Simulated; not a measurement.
**MgO2: single-point calculation**

- system: MgO2 (P2₁/m, 6 atoms in the cell)
- method: DFT LDA, scalar-relativistic, plane waves, PAW, PAW set soft_1, no spin polarisation

The structure derives from a Materials Project entry. Figures and captions count atoms from 1; the log counts them from 0 in places.

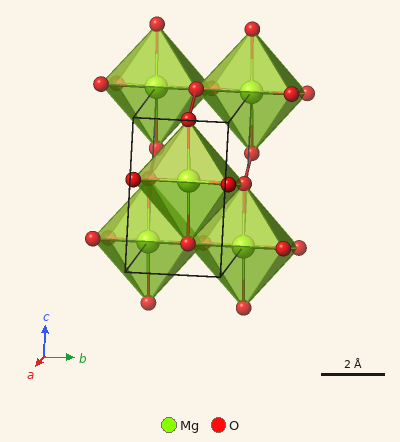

*The input geometry (polyhedral view of the cell of the calculation, set on other vectors, seen slightly off an axis; polyhedra are completed across the faces of the cell).*

**Input**
```yaml
crystal:
  lattice:
    - [-1.55815641, 2.6988060683, 0.0]
    - [1.55815641, 0.8996020228, 3.4261513666]
    - [3.1163128201, 1.7992040456, -3.4261513666]
  atoms:
    - { symbol: Mg, position: [0.5, 0.4881160004, 0.5031949695] }
    - { symbol: Mg, position: [0.0, 0.0118839996, -0.0031949695] }
    - { symbol: O, position: [0.0, 0.8499108643, 0.5686435351] }
    - { symbol: O, position: [0.5, 0.3678222583, 0.0724899035] }
    - { symbol: O, position: [0.0, 0.1321777417, 0.4275100965] }
    - { symbol: O, position: [0.5, 0.6500891357, 0.9313564649] }
basis:
  ecutwfc: 520.0
kpoints:
  mp_grid: { grid: [8, 6, 6] }
hamiltonian:
  xc: lda
  pseudopotentials: { kind: paw, paw: { folder: soft_1 } }
scf:
  occupations: { method: gaussian, width: 0.05 }
output:
  forces: true
  stress: true
  eigenvalues: true
  write_density: true
  write_potential: true
  elf: true
  volumetric_format: npy
```

Run as:
```bash
dft run input.yaml --threads 2 --pin off --max-ram 4096MiB --backend cpu --events-out ev --progress --plain --runs-dir out
```

**The program's output**
```
Warning: [file] the record states the generating functional pbe (its physics header spells it `PBE`), which answers neither for hamiltonian.xc's functional nor for the lda family's — results may be inconsistent (PPs are generated against a specific XC)
Warning: [file] the record states the generating functional pbe (its physics header spells it `PBE`), which answers neither for hamiltonian.xc's functional nor for the lda family's — results may be inconsistent (PPs are generated against a specific XC)
Engine: dft, aarch64-unknown-linux-gnu
Pseudopotentials: kind: paw
Pseudopotential: Mg, paw, valence charge 10, recommended cutoff 420 eV (normal), [file]
Pseudopotential: O, paw, valence charge 6, recommended cutoff 420 eV (normal), [file]
Functional definition: SPW92
  exchange = slater_x
  correlation = pw_c
Crystal: 6 atoms, lattice volume = 57.630 Å³
Basis set: ecut = 520 eV, 1545 PW (Γ)
Bands: 28, of which v1, the nominal top of the filled ones, is band 22 counted from 1 (21 counted from 0)
Symmetry: 4 space group operations
Space group: P21/m (ITA 11), of the structure as read, at distance tolerance 3.9e-5 Å
k-points: 100 of 288
Non-local potential: Mg, projectors of the file, l = 0: 3, l = 1: 2, l = 2: 1
Non-local potential: O, projectors of the file, l = 0: 2, l = 1: 2, l = 2: 1
PAW form: soft (Blöchl's): semilocal exchange-correlation on the pseudo side does not see the compensation charge
PAW frozen core: Mg, regenerated for the run's functional, and the local potential with it (the file was generated under x = pbe(κ = 0.804, μ = 0.2195149727645171), c = pbe(β = 0.06672455060314922))
PAW frozen core: O, regenerated for the run's functional, and the local potential with it (the file was generated under x = pbe(κ = 0.804, μ = 0.2195149727645171), c = pbe(β = 0.06672455060314922))
PAW one-centre angular grid: Mg, 110 points (default); XC on 64 Gauss nodes
PAW one-centre angular grid: O, 110 points (default); XC on 64 Gauss nodes
Initial density: superposition of atomic densities (chi_scale 0.1, normalization cell, long waves kept (reshape's long-wave potential 0.01 eV rms))
Initial wavefunctions: pseudopotential atomic-orbital guess
Functional: x = slater, c = lda
SCF iter   1: F=—  HF=-6027.443088 eV  |F-HF|=—  |Δ(HF+E_count)|=         —  Δρ=1.39e-1  dr2=7.27e0  ethr=3.10e-3  ⟨swp⟩=6.1  Hψ=13390  notcnv=0
preconditioner: auto → none  [insulator: Δε(μ)=3.282 eV  Ē_g=15.506 eV  σ=0.050 eV  W_gap=1.00  n_scr=14 (ndim 8)  ℏωp=25.9 eV  f_vac=0.000  D(μ)=0.00/eV (n_scr^D=0)  ε∞_Penn≈3.8]
SCF iter   2: F=—  HF=-6024.570669 eV  |F-HF|=—  |Δ(HF+E_count)|=    2.87e0  Δρ=5.40e-2  dr2=6.47e-1  ethr=3.10e-3  ⟨swp⟩=3.4  Hψ=6484  notcnv=0  defer=192
SCF iter   3: F=—  HF=-6024.379742 eV  |F-HF|=—  |Δ(HF+E_count)|=   1.91e-1  Δρ=1.30e-2  dr2=3.35e-2  ethr=1.47e-3  ⟨swp⟩=3.1  Hψ=4848  notcnv=0  defer=190
SCF iter   4: F=—  HF=-6024.376718 eV  |F-HF|=—  |Δ(HF+E_count)|=   3.02e-3  Δρ=1.22e-3  dr2=4.23e-4  ethr=7.62e-5  ⟨swp⟩=2.0  Hψ=6090  notcnv=0  defer=190
SCF iter   5: F=—  HF=-6024.376913 eV  |F-HF|=—  |Δ(HF+E_count)|=   1.95e-4  Δρ=2.65e-4  dr2=1.35e-5  ethr=9.61e-7  ⟨swp⟩=2.0  Hψ=3855  notcnv=0  defer=190
SCF iter   6: F=—  HF=-6024.376932 eV  |F-HF|=—  |Δ(HF+E_count)|=   1.92e-5  Δρ=5.00e-5  dr2=9.62e-7  ethr=3.08e-8  ⟨swp⟩=2.0  Hψ=4643  notcnv=0  defer=190
SCF iter   7: F=-6024.376932 eV  HF=-6024.376932 eV  |F-HF|=1.09e-8  |Δ(HF+E_count)|=   3.78e-8  Δρ=5.97e-6  dr2=1.96e-8  ethr=2.27e-10  ⟨swp⟩=15.3  Hψ=23547  notcnv=0
SCF 1 converged in 7 iterations: F = -6024.376932 eV  dr2 = 1.96e-8
  Residual-converged pass: ⟨swp⟩=1.0  Hψ=3204  notcnv=0  max |occ|·‖R‖ = 7.1e-9 eV (tolerance 1.0e-8 eV)  dr2=1.96e-8  dr2_onsite=7.40e-9  max |Δocc| = 3.7e-314
  greatest PAW one-centre occupation: 1.000 electrons in one spin orbital (limit 2), on the Mg atom at site 1 (counted from 0), in its partial waves of l = 1
SCF converged after 7 iterations
Free energy (F): -6024.376932 eV
Harris-Foulkes:  -6024.376932 eV  (|F-HF|=1.09e-8)
Internal energy: -6024.376932 eV  (E = F + TS)
E sigma→0 (E₀):  -6024.376932 eV
Fermi energy:    8.335492 eV
--- Per-component energies (eV) ---
  E_band       = -683.733182
  E_kinetic    = 815.839836
  E_local      = -4344.810654  (includes V_loc(G=0)·N_el)
  E_nonlocal   = 609.554360
  E_hartree    = 1464.756056
  E_xc         = -335.652965
  E_vxc        = -432.329371  (∫ρ·V_xc dr)
  E_paw        = -1164.113627  (= ΣΔE_a)
  E_vpaw       = -261.502722  (= ΣTr[D̂ρ^β])
  E_aug_tail   = 0.000827  (compensation charges beyond the density's cutoff)
  E_ewald      = -3070.639410
  E_core_change = 0.688645  (= ΣΔE_core)
  E_smearing   = -0.000000  (= −TS)
  E_closure    = -0.000000  (closes the sum)
  Σ components = -6024.376932   (vs F -6024.376932, Δ=0.00e0)
--- Forces (eV/Å), atoms counted from 1 ---
  atom   1  Mg     0.03698995     0.02135616     0.22086189
  atom   2  Mg    -0.03698995    -0.02135616    -0.22086189
  atom   3  O      0.05684198     0.03281773     0.05836896
  atom   4  O     -0.05625934    -0.03248134    -0.07627071
  atom   5  O      0.05625934     0.03248134     0.07627071
  atom   6  O     -0.05684198    -0.03281773    -0.05836896
  max |Σ_I F_I| component: 6.94e-18 eV/Å
--- Stress (GPa, compression-positive) ---
       -0.123502      -0.075417      -0.055810
       -0.075417      -0.036418      -0.032222
       -0.055810      -0.032222      -0.038028
  P = ⅓ Tr σ = -0.0660 GPa (-0.660 kbar)
--- Band table (eV; the first three rows and the last of 100) ---
  k-point 0: bands = ["-65.5302", "-65.5264", "-32.9985", "-32.9769", "-32.9717", "-32.9608", "-32.9496", "-32.9495", "-14.8518", "-14.1412", "-8.0766", "-7.2540", "-1.3681", "0.4967", "1.0299", "2.2626", "3.3430", "3.3437", "4.6379", "6.1217", "6.1233", "6.8275", "10.8565", "11.6736", "12.1763", "14.6551", "18.2297", "19.4022"]
  k-point 1: bands = ["-65.5300", "-65.5266", "-32.9954", "-32.9766", "-32.9721", "-32.9601", "-32.9529", "-32.9504", "-14.8032", "-14.1870", "-8.0416", "-7.3318", "-1.2361", "0.3034", "1.2518", "2.3214", "3.1596", "3.2502", "4.7123", "6.0055", "6.1865", "6.7920", "10.9370", "11.6889", "12.4387", "14.7296", "18.0022", "19.0766"]
  k-point 2: bands = ["-65.5293", "-65.5273", "-32.9866", "-32.9758", "-32.9730", "-32.9619", "-32.9580", "-32.9524", "-14.6707", "-14.3140", "-7.9338", "-7.5231", "-0.8946", "-0.0456", "1.6674", "2.4890", "2.7069", "3.0182", "4.9375", "5.7014", "6.3388", "6.6915", "11.1519", "11.6233", "13.1689", "14.6865", "17.7671", "18.6149"]
  k-point 99: bands = ["-65.5264", "-65.5264", "-32.9895", "-32.9895", "-32.9725", "-32.9725", "-32.9695", "-32.9695", "-14.1173", "-14.1173", "-8.1384", "-8.1384", "0.3095", "0.3095", "1.6985", "1.6985", "1.8278", "1.8278", "4.8154", "4.8154", "6.3614", "6.3614", "11.0031", "11.0031", "16.3487", "16.3487", "17.1544", "17.1544"]
```

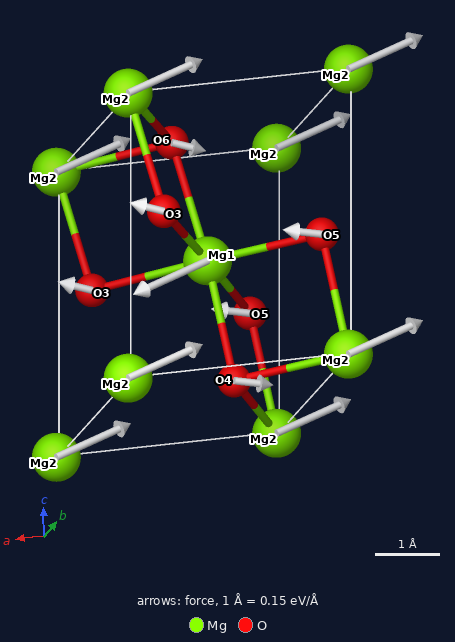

*Forces on the atoms as white arrows (ball-and-stick view of the cell of the calculation, set on other vectors, seen at an oblique angle; atoms are numbered from 1 in the order of the input).*

The largest act on Mg1, Mg2 (0.22 eV/Å); O4, O5 (0.10 eV/Å); O3, O6 (0.09 eV/Å). The geometry is not a stationary point of this energy.

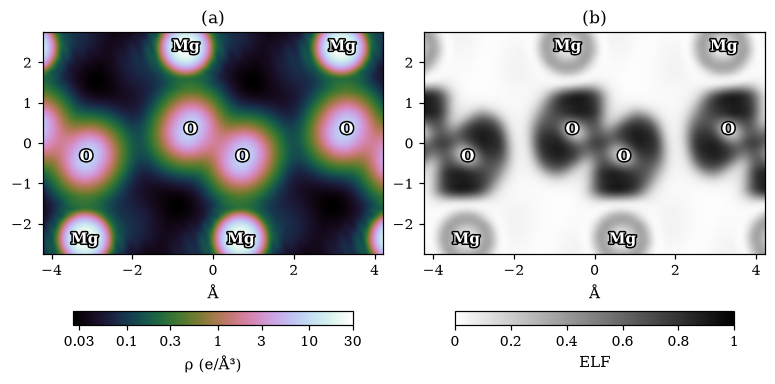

*(a) valence pseudo-density; (b) electron localisation function on the (010) plane of the conventional cell.*

The section cuts through Mg and O sites. O–O (1.45 Å): ρ at the midpoint is about 1.9 e/Å³; the ELF peaks at about 0.75 between the atoms, which marks a covalent bond. Mg–O (2.05 Å): ρ is about 0.38 e/Å³ halfway; the ELF is about 0.40 at the midpoint. Away from the nuclei the density in this plane falls to 0.03 e/Å³ at its lowest. The fields are those of the smooth PAW valence density.

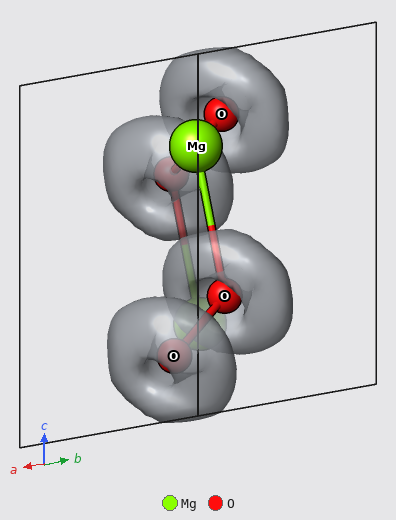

*Isosurface of the ELF at 0.75 (grey), seen along [110]. Core shells and regions of very low density are left out. Sticks mark near contacts. The outline is the cell set on symmetry axes.*

Along the contacts the grid gives the following. O–O (1.45 Å): the ELF peaks at about 0.75 between the atoms, which marks a covalent bond. Mg–O (2.05 Å): the ELF is about 0.40 at the midpoint.

**Key numbers**

```csv
quantity,value
outcome,converged
space group (tolerance 0.01 Å),P2₁/m (11)
electrons treated,44
free energy,−6024.3769 eV
Fermi energy,8.335 eV
gap on the k-point mesh,2.64 eV
pressure,−0.07 GPa
largest force (length of the vector),0.225 eV/Å
hardware,"2 threads of Arm Neoverse N1, 98 GiB of memory available, shared host"
wall time,14 s (CPU time 27 s)
peak memory,0.42 GiB
```

**Notes**

The program warns: the PAW datasets were made with another functional.
